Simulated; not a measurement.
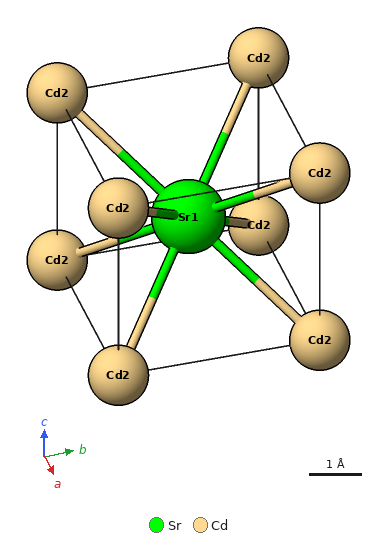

*The input geometry (ball-and-stick view of the cell of the calculation, seen at an oblique angle; atoms are numbered from 1 in the order of the input). An atom can appear more than once, as a periodic image.*

## SrCd: geometry relaxation

SrCd (P4/mmm, 2 atoms in the cell), computed with DFT PBEsol, scalar-relativistic, plane waves, PAW, no spin polarisation.

The structure derives from an entry of the Crystallography Open Database. It belongs to a series of runs on one base structure; here: biaxial strain in the a-b plane, c and atoms relaxed: +2.0 %. Figures and captions count atoms from 1; the log counts them from 0 in places.

Input file
```yaml
crystal:
  lattice:
    - [4.0593939021, 0.0, 0.0]
    - [0.0, 4.0593939021, 0.0]
    - [0.0, 0.0, 3.9320403679]
  atoms:
    - { symbol: Sr, position: [0.5, 0.5, 0.5] }
    - { symbol: Cd, position: [0.0, 0.0, 0.0] }
basis:
  ecutwfc: 420
kpoints:
  mp_grid: { grid: [14, 14, 14] }
hamiltonian:
  xc: pbesol
scf:
  occupations: { method: gaussian, width: 0.1 }
output:
  forces: true
  stress: true
  eigenvalues: true
relax:
  adjacent_minimum: "off"
  f_tol: 0.008
  max_steps: 40
  cell: { stress_tol: 0.015, fix: [a, b, gamma] }
```

Machine: 1 thread of AMD EPYC (Zen 5), 16 GiB of memory available, shared host.

Command:
```bash
dft run input.yaml --threads 1 --pin off --max-ram 2560MiB --backend cpu --events-out ev --progress --plain --runs-dir out
```

Output
```
Engine: dft, x86_64-unknown-linux-gnu
Pseudopotentials: kind: paw
Pseudopotential: Sr, paw, valence charge 10, recommended cutoff 420 eV (normal), Sr.paw
Pseudopotential: Cd, paw, valence charge 20, recommended cutoff 420 eV (normal), Cd.paw
Functional definition: PBEsol
  exchange = pbesol_x
  correlation = pbesol_c
Crystal: 2 atoms, lattice volume = 64.795 Å³
Basis set: ecut = 420 eV, 1261 PW (Γ), exchange–correlation on 60×60×54 points (8 copies of the dense FFT grid, shifted against one another)
Bands: 19, of which v1, the nominal top of the filled ones, is band 15 counted from 1 (14 counted from 0)
Symmetry: 16 space group operations
Space group: P4/mmm (ITA 123), of the structure as read, at distance tolerance 4.0e-5 Å
k-points: 288 of 2744
Non-local potential: Sr, projectors of the file, l = 0: 3, l = 1: 2, l = 2: 2
Non-local potential: Cd, projectors of the file, l = 0: 3, l = 1: 2, l = 2: 2, l = 3: 1
PAW form: soft (Blöchl's): semilocal exchange-correlation on the pseudo side does not see the compensation charge
PAW frozen core: Sr, regenerated for the run's functional, and the local potential with it (the file was generated under x = pbe(κ = 0.804, μ = 0.2195149727645171), c = pbe(β = 0.06672455060314922))
PAW frozen core: Cd, regenerated for the run's functional, and the local potential with it (the file was generated under x = pbe(κ = 0.804, μ = 0.2195149727645171), c = pbe(β = 0.06672455060314922))
PAW one-centre angular grid: Sr, 110 points (default); XC on 64 Gauss nodes
PAW one-centre angular grid: Cd, 590 points (default); XC on 64 Gauss nodes
Initial density: superposition of atomic densities (neutral atoms: chi_scale 0, normalization atom), corrected by the library's trained network
Initial wavefunctions: pseudopotential atomic-orbital guess
Functional: x = pbesol(κ = 0.804, μ = 0.12345679012345678), c = pbesol(β = 0.046)
SCF iter   1: F=—  HF=-11676.903592 eV  |F-HF|=—  |Δ(HF+E_count)|=         —  Δρ=2.93e-3  dr2=4.93e-3  ethr=1.77e-3  ⟨swp⟩=5.9  Hψ=28742  notcnv=0
preconditioner: auto → Kerker (q_TF=auto, 2.400 Å⁻¹)  [metal: Δε(μ)=0.026 eV  Ē_g=12.405 eV  σ=0.100 eV  W_gap=0.14  n_scr=18 (ndim 8)  ℏωp=20.6 eV  f_vac=0.000  D(μ)=1.26/eV (n_scr^D=6)]
SCF iter   2: F=—  HF=-11676.904178 eV  |F-HF|=—  |Δ(HF+E_count)|=   5.86e-4  Δρ=9.73e-4  dr2=7.17e-4  ethr=1.64e-5  ⟨swp⟩=2.8  Hψ=12980  notcnv=0
SCF iter   3: F=—  HF=-11676.904000 eV  |F-HF|=—  |Δ(HF+E_count)|=   1.78e-4  Δρ=3.71e-4  dr2=1.21e-4  ethr=2.39e-6  ⟨swp⟩=2.0  Hψ=7141  notcnv=0
SCF iter   4: F=—  HF=-11676.903962 eV  |F-HF|=—  |Δ(HF+E_count)|=   3.85e-5  Δρ=7.36e-5  dr2=6.24e-6  ethr=4.02e-7  ⟨swp⟩=2.9  Hψ=9415  notcnv=0  defer=1
SCF iter   5: F=—  HF=-11676.903973 eV  |F-HF|=—  |Δ(HF+E_count)|=   1.18e-5  Δρ=2.42e-5  dr2=5.12e-7  ethr=2.08e-8  ⟨swp⟩=2.4  Hψ=8199  notcnv=0  defer=1
SCF iter   6: F=-11676.903973 eV  HF=-11676.903973 eV  |F-HF|=6.60e-9  |Δ(HF+E_count)|=   9.20e-8  Δρ=6.60e-6  dr2=2.08e-8  ethr=3.33e-10  ⟨swp⟩=7.2  Hψ=26519  notcnv=0
SCF 1 converged in 6 iterations: F = -11676.903973 eV  dr2 = 2.08e-8
  greatest PAW one-centre occupation: 1.000 electrons in one spin orbital (limit 2), on the Cd atom at site 1 (counted from 0), in its partial waves of l = 0
relax step   1: F+E_penalty+E_count = -11676.90397331 eV  Δ(F+E_penalty+E_count) = +0.000e0 eV  max|allowed force component| = 2.510e-29 eV/Å  Δτ_max = 0.0000 Å  P = -0.770 GPa  Ω = 64.795 Å³  fix = [a, b, gamma]  reactions: a -1.039, b -1.039 GPa  (6 SCF iters, dr2 threshold 1.00e-7 eV, accepted)
Crystal: 2 atoms, lattice volume = 64.627 Å³
Initial density: handed on by an earlier stage of this run
Initial wavefunctions: those handed on with the density
iter 1 solved again at ethr=1.61e-7 eV; its pass at ethr=3.10e-3 eV (dr2=4.82e-5 eV) is discarded
SCF iter   1: F=—  HF=-11676.904173 eV  |F-HF|=—  |Δ(HF+E_count)|=         —  Δρ=1.75e-4  dr2=3.58e-5  ethr=1.61e-7  ⟨swp⟩=3.0  Hψ=32912  notcnv=0
preconditioner: auto → Kerker (q_TF=auto, 2.401 Å⁻¹)  [metal: Δε(μ)=0.027 eV  Ē_g=12.451 eV  σ=0.100 eV  W_gap=0.15  n_scr=18 (ndim 8)  ℏωp=20.7 eV  f_vac=0.000  D(μ)=1.26/eV (n_scr^D=6)]
SCF iter   2: F=—  HF=-11676.904181 eV  |F-HF|=—  |Δ(HF+E_count)|=   8.49e-6  Δρ=8.25e-5  dr2=1.01e-5  ethr=1.19e-7  ⟨swp⟩=2.1  Hψ=7135  notcnv=0
SCF iter   3: F=—  HF=-11676.904178 eV  |F-HF|=—  |Δ(HF+E_count)|=   3.31e-6  Δρ=3.08e-5  dr2=1.76e-6  ethr=3.37e-8  ⟨swp⟩=2.0  Hψ=6067  notcnv=0
SCF iter   4: F=-11676.904177 eV  HF=-11676.904177 eV  |F-HF|=4.04e-8  |Δ(HF+E_count)|=   6.12e-7  Δρ=1.01e-5  dr2=8.01e-8  ethr=4.49e-10  ⟨swp⟩=4.5  Hψ=24537  notcnv=0
SCF 2 converged in 4 iterations: F = -11676.904177 eV  dr2 = 8.01e-8
relax step   2: F+E_penalty+E_count = -11676.90417718 eV  Δ(F+E_penalty+E_count) = -2.039e-4 eV  max|allowed force component| = 1.893e-29 eV/Å  Δτ_max = 0.0000 Å  P = -0.706 GPa  Ω = 64.627 Å³  energy of the carried Pulay correction = +1.615e-5 eV  fix = [a, b, gamma]  reactions: a -0.996, b -0.996 GPa  (4 SCF iters, dr2 threshold 1.35e-7 eV, accepted)
Crystal: 2 atoms, lattice volume = 64.427 Å³
iter 1 solved again at ethr=2.35e-7 eV; its pass at ethr=3.10e-3 eV (dr2=7.06e-5 eV) is discarded
SCF iter   1: F=—  HF=-11676.904276 eV  |F-HF|=—  |Δ(HF+E_count)|=         —  Δρ=2.01e-4  dr2=5.09e-5  ethr=2.35e-7  ⟨swp⟩=3.0  Hψ=32890  notcnv=0
preconditioner: auto → Kerker (q_TF=auto, 2.402 Å⁻¹)  [metal: Δε(μ)=0.018 eV  Ē_g=12.455 eV  σ=0.100 eV  W_gap=0.10  n_scr=18 (ndim 8)  ℏωp=20.7 eV  f_vac=0.000  D(μ)=1.26/eV (n_scr^D=6)]
SCF iter   2: F=—  HF=-11676.904288 eV  |F-HF|=—  |Δ(HF+E_count)|=   1.20e-5  Δρ=9.99e-5  dr2=1.56e-5  ethr=1.70e-7  ⟨swp⟩=2.3  Hψ=7294  notcnv=0
SCF iter   3: F=—  HF=-11676.904275 eV  |F-HF|=—  |Δ(HF+E_count)|=   1.25e-5  Δρ=3.65e-5  dr2=2.56e-6  ethr=5.20e-8  ⟨swp⟩=2.0  Hψ=6066  notcnv=0
SCF iter   4: F=—  HF=-11676.904275 eV  |F-HF|=—  |Δ(HF+E_count)|=   9.05e-7  Δρ=1.21e-5  dr2=1.18e-7  ethr=8.54e-9  ⟨swp⟩=2.0  Hψ=7456  notcnv=0
SCF iter   5: F=-11676.904275 eV  HF=-11676.904275 eV  |F-HF|=5.79e-9  |Δ(HF+E_count)|=   3.00e-8  Δρ=4.43e-6  dr2=1.07e-8  ethr=1.33e-10  ⟨swp⟩=5.9  Hψ=22943  notcnv=0
SCF 3 converged in 5 iterations: F = -11676.904275 eV  dr2 = 1.07e-8
relax step   3: F+E_penalty+E_count = -11676.90427456 eV  Δ(F+E_penalty+E_count) = -9.737e-5 eV  max|allowed force component| = 1.183e-30 eV/Å  Δτ_max = 0.0000 Å  P = -0.629 GPa  Ω = 64.427 Å³  energy of the carried Pulay correction = +3.545e-5 eV  fix = [a, b, gamma]  reactions: a -0.944, b -0.944 GPa  (5 SCF iters, dr2 threshold 3.99e-8 eV, accepted)
Initial wavefunctions: pseudopotential atomic-orbital guess (no wavefunctions were taken with the density)
iter 1 solved again at ethr=8.82e-8 eV; its pass at ethr=3.10e-3 eV (dr2=2.65e-5 eV) is discarded
SCF iter   1: F=—  HF=-11676.904227 eV  |F-HF|=—  |Δ(HF+E_count)|=         —  Δρ=8.27e-6  dr2=1.34e-8  ethr=8.82e-8  ⟨swp⟩=4.1  Hψ=46733  notcnv=0
preconditioner: auto → Kerker (q_TF=auto, 2.402 Å⁻¹)  [metal: Δε(μ)=0.019 eV  Ē_g=12.460 eV  σ=0.100 eV  W_gap=0.11  n_scr=18 (ndim 8)  ℏωp=20.7 eV  f_vac=0.000  D(μ)=1.26/eV (n_scr^D=6)]
SCF iter   2: F=—  HF=-11676.904239 eV  |F-HF|=—  |Δ(HF+E_count)|=   1.20e-5  Δρ=4.65e-6  dr2=6.13e-9  ethr=4.47e-11  ⟨swp⟩=3.0  Hψ=10694  notcnv=0
SCF iter   3: F=—  HF=-11676.904239 eV  |F-HF|=—  |Δ(HF+E_count)|=   1.66e-9  Δρ=1.12e-6  dr2=8.02e-10  ethr=2.04e-11  ⟨swp⟩=2.0  Hψ=7357  notcnv=0
SCF iter   4: F=—  HF=-11676.904239 eV  |F-HF|=—  |Δ(HF+E_count)|=  1.51e-10  Δρ=4.81e-7  dr2=2.55e-10  ethr=2.67e-12  ⟨swp⟩=2.2  Hψ=7713  notcnv=0
SCF iter   5: F=—  HF=-11676.904239 eV  |F-HF|=—  |Δ(HF+E_count)|=  6.73e-11  Δρ=1.18e-7  dr2=7.05e-12  ethr=1.00e-12  ⟨swp⟩=2.0  Hψ=6072  notcnv=0
SCF iter   6: F=-11676.904239 eV  HF=-11676.904239 eV  |F-HF|=0.00e0  |Δ(HF+E_count)|=  1.82e-12  Δρ=5.58e-8  dr2=1.03e-12  ethr=1.00e-12  ⟨swp⟩=6.4  Hψ=24483  notcnv=0
SCF 4 converged in 6 iterations: F = -11676.904239 eV  dr2 = 1.03e-12
relax step   4: F+E_penalty+E_count = -11676.90423895 eV  Δ(F+E_penalty+E_count) = +3.561e-5 eV  max|allowed force component| = 1.183e-30 eV/Å  Δτ_max = 0.0000 Å  P = -0.629 GPa  Ω = 64.427 Å³  fix = [a, b, gamma]  reactions: a -0.944, b -0.944 GPa  stress off target by 1.29e-3 GPa on what of the cell is left free  SCF on the basis re-selected at this cell (its energy is not comparable with the rows above)  (6 SCF iters)
```

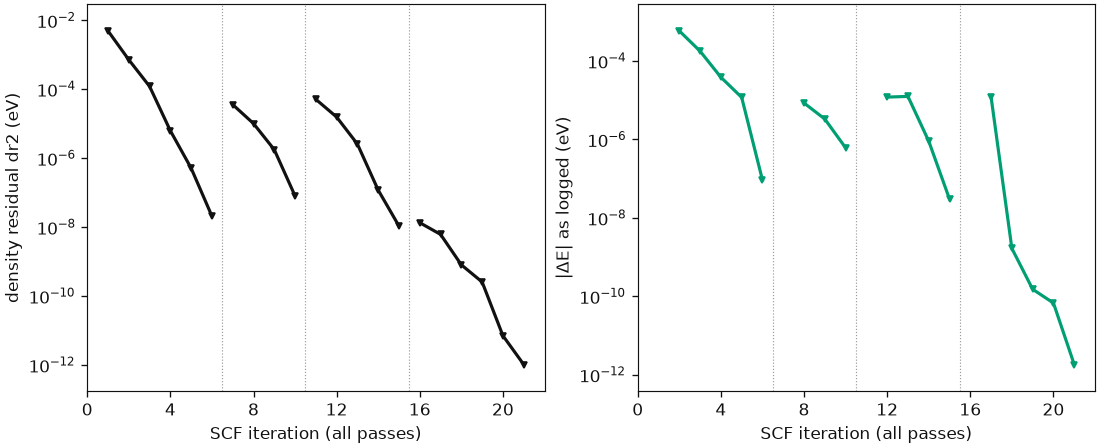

*Convergence of the self-consistent field: density residual dr2 and size of the energy change against the SCF iteration. The dotted lines part the SCF passes of the relaxation: geometry steps, rejected trials and re-solves on a re-selected basis.*

The passes take 6, 4, 5 and 6 iterations.

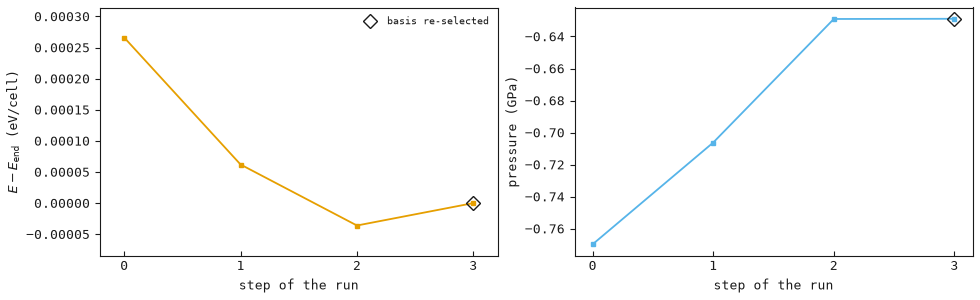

*Progress of the relaxation, step by step (the first geometry is step 0 here and step 1 in the log).*

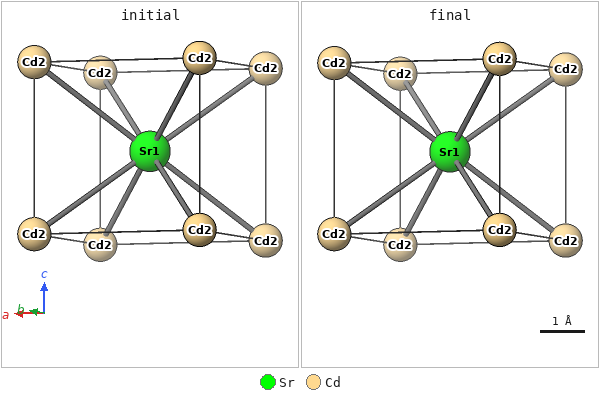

*Before (left) and after (right) the relaxation, at one scale (ball-and-stick view of the cell of the calculation, seen at an oblique angle).*

No atom moves by more than 0.005 Å relative to the cell. Cell: a = b stay at 4.059 Å, c 3.932 → 3.910 Å (−0.6 %). Volume −0.6 %. Among the contacts that change: Sr1–Sr1 3.932 → 3.910 Å, Sr1–Cd2 3.479 → 3.473 Å. The space group stays P4/mmm (No. 123). After 2 geometry steps the energy has fallen by 0.3 meV per cell of the calculation. All forces vanish by symmetry, so only the cell relaxes. The pressure goes from −0.77 to −0.63 GPa. A last SCF at the same geometry on a re-selected plane-wave basis shifts the energy by +0.0 meV per cell of the calculation. (Atoms are counted from 1 in the order of the input.)

```
basis re-selected at this cell: Δ(F+E_penalty+E_count) = +3.561e-5 eV, ΔP = +0.000 GPa vs the last step (what re-selecting the basis moved, of the pressure what is left beyond the Pulay correction that the steps carried, after the strain that the cell walked since its last selection, with what the two solves' SCF thresholds leave and, on support functions, any second-order correction that the steps lacked; it is no measure of the basis error at this ecutwfc). This SCF's stress stands 1.29e-3 GPa from its target on what of the cell is left free (relax.cell.stress_tol is 1.50e-2 GPa) and its largest allowed force component is 1.18e-30 eV/Å (relax.f_tol is 8.00e-3 eV/Å): within both
SCF converged after 6 iterations
Free energy (F): -11676.904239 eV
Harris-Foulkes:  -11676.904239 eV  (|F-HF|=0.00e0)
Internal energy: -11676.897934 eV  (E = F + TS)
E sigma→0 (E₀):  -11676.901087 eV
Entropy (-TS):   -0.006305 eV (-3.152 meV/atom)
Fermi energy:    9.018422 eV
--- Per-component energies (eV) ---
  E_band       = -587.038893
  E_kinetic    = 748.946460
  E_local      = -4461.621991  (includes V_loc(G=0)·N_el)
  E_nonlocal   = 238.007543
  E_hartree    = 1924.133038
  E_xc         = -346.583556
  E_vxc        = -381.843098  (∫ρ·V_xc dr)
  E_paw        = -6656.629014  (= ΣΔE_a)
  E_vpaw       = -578.793942  (= ΣTr[D̂ρ^β])
  E_aug_tail   = 0.000011  (compensation charges beyond the density's cutoff)
  E_ewald      = -3123.626731
  E_core_change = 0.476307  (= ΣΔE_core)
  E_smearing   = -0.006305  (= −TS)
  E_closure    = -0.000000  (closes the sum)
  Σ components = -11676.904239   (vs F -11676.904239, Δ=0.00e0)
--- Forces (eV/Å), atoms counted from 1 ---
  atom   1  Sr    -0.00000000    -0.00000000     0.00000000
  atom   2  Cd     0.00000000    -0.00000000     0.00000000
  max |Σ_I F_I| component: 3.55e-30 eV/Å
--- Stress (GPa, compression-positive) ---
       -0.944051       0.000000       0.000000
        0.000000      -0.944051      -0.000000
        0.000000      -0.000000       0.001287
  P = ⅓ Tr σ = -0.6289 GPa (-6.289 kbar)
--- Band table (eV; the first three rows and the last of 288) ---
  k-point 0: bands = ["-93.5015", "-54.5747", "-54.5747", "-54.5702", "-26.6333", "-8.5985", "-8.5985", "-8.5743", "0.4298", "0.4409", "0.5722", "0.5944", "0.5944", "3.2195", "10.3566", "10.3770", "12.7926", "12.7926", "13.4385"]
  k-point 1: bands = ["-93.5015", "-54.5747", "-54.5747", "-54.5703", "-26.6325", "-8.5973", "-8.5973", "-8.5888", "0.4398", "0.4424", "0.5729", "0.5920", "0.5920", "3.2824", "10.3294", "10.3762", "12.6333", "12.6333", "13.1776"]
  k-point 2: bands = ["-93.5015", "-54.5747", "-54.5747", "-54.5704", "-26.6302", "-8.6294", "-8.5940", "-8.5940", "0.4468", "0.4676", "0.5749", "0.5854", "0.5854", "3.4686", "10.0864", "10.4330", "12.2922", "12.2922", "12.8406"]
  k-point 287: bands = ["-93.5015", "-54.5750", "-54.5750", "-54.5708", "-26.5975", "-8.8003", "-8.7393", "-8.7393", "0.5040", "0.5040", "0.5090", "0.7053", "0.7326", "8.2457", "8.2457", "8.2583", "8.2840", "13.5827", "13.5827"]
--- Relaxed structure (3 steps of the walk, 3 accepted, 1 SCFs on fresh bases) ---
  F+E_penalty+E_count = -11676.90423895 eV   max|allowed force component| = 1.183e-30 eV/Å   (the final SCF, on the basis selected at the relaxed cell)
  cell:  # Å, volume = 64.4271 Å³
    - [4.0593939021, -4.287529360899868e-113, -1.249715228463685e-32]
    - [-4.287529360899868e-113, 4.0593939021, 1.2165638631917111e-34]
    - [-1.2105084761930872e-32, 1.1783971537533097e-34, 3.909724851074453]
  atoms:
    - { symbol: Sr, position: [0.5, 0.5, 0.5000000000000001] }
    - { symbol: Cd, position: [-1.1119636122728396e-35, 1.1860945198376668e-35, 2.2959572563467214e-36] }
```

Trajectory as extended XYZ (Å, eV, eV/Å), 4 frames, from step=1 to step=4
```
2
Lattice="4.0594 0.0000 0.0000 0.0000 4.0594 0.0000 0.0000 0.0000 3.9320" Properties=species:S:1:pos:R:3:forces:R:3 step=1 energy=-11676.90397 pressure_GPa=-0.77
Sr    2.0297    2.0297    1.9660    0.0000   0.0000   0.0000
Cd    0.0000    0.0000    0.0000    0.0000   0.0000   0.0000
2
Lattice="4.0594 0.0000 0.0000 0.0000 4.0594 0.0000 0.0000 0.0000 3.9219" Properties=species:S:1:pos:R:3:forces:R:3 step=2 energy=-11676.90418 pressure_GPa=-0.71
Sr    2.0297    2.0297    1.9609    0.0000   0.0000   0.0000
Cd    0.0000    0.0000    0.0000    0.0000   0.0000   0.0000
2
Lattice="4.0594 0.0000 0.0000 0.0000 4.0594 0.0000 0.0000 0.0000 3.9097" Properties=species:S:1:pos:R:3:forces:R:3 step=3 energy=-11676.90428 pressure_GPa=-0.63
Sr    2.0297    2.0297    1.9549    0.0000   0.0000   0.0000
Cd    0.0000    0.0000    0.0000    0.0000   0.0000   0.0000
2
Lattice="4.0594 0.0000 0.0000 0.0000 4.0594 0.0000 0.0000 0.0000 3.9097" Properties=species:S:1:pos:R:3:forces:R:3 step=4 energy=-11676.90424 pressure_GPa=-0.63
Sr    2.0297    2.0297    1.9549    0.0000   0.0000   0.0000
Cd    0.0000    0.0000    0.0000    0.0000   0.0000   0.0000
```

Summary

| quantity | value |
| --- | --- |
| outcome | converged |
| space group (tolerance 0.01 Å) | P4/mmm (123) |
| electrons treated | 30 |
| free energy | −11676.9042 eV |
| Fermi energy | 9.018 eV |
| gap on the k-point mesh | none (metallic) |
| pressure | −0.63 GPa |
| final volume | 64.43 Å³ |
| largest force (length of the vector) at the end | under 0.001 eV/Å |
| final cell | a = 4.059 Å, b = 4.059 Å, c = 3.910 Å, α = 90.00°, β = 90.00°, γ = 90.00° |
| wall time | 20 s |
| peak memory | 0.62 GiB |
